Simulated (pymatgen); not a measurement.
# Replacing S by Se in SF₆: what the powder lines tell

SF₆ in the trigonal space group P3̄m1, with a = 8.010 Å and c = 4.830 Å. Kinematic patterns for neutrons of 2.41 Å, with 40 % of the S atoms replaced at random by Se. Each pattern is scaled to its strongest line.

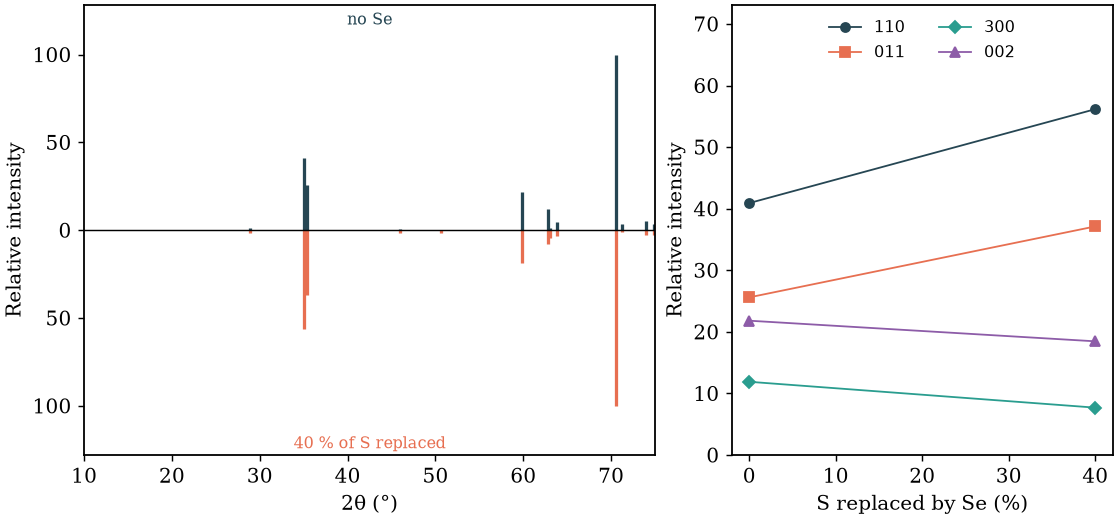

(110) at 35.02° changes most, from 41 % of the strongest line to 56 %. For neutrons S has a scattering length of 2.8 fm and Se one of 8.0 fm, so the site's average goes to 4.9 fm. The cell was kept fixed, so the lines stay where they are; in a real solid solution the lattice constants would change too and shift them.

Unless a measurement is named, the values are calculated.

Run times and hardware (pymatgen, neutron powder pattern, SF6): 2 runs, 1.5 s each, on 1 thread of Arm Neoverse V2, shared host.
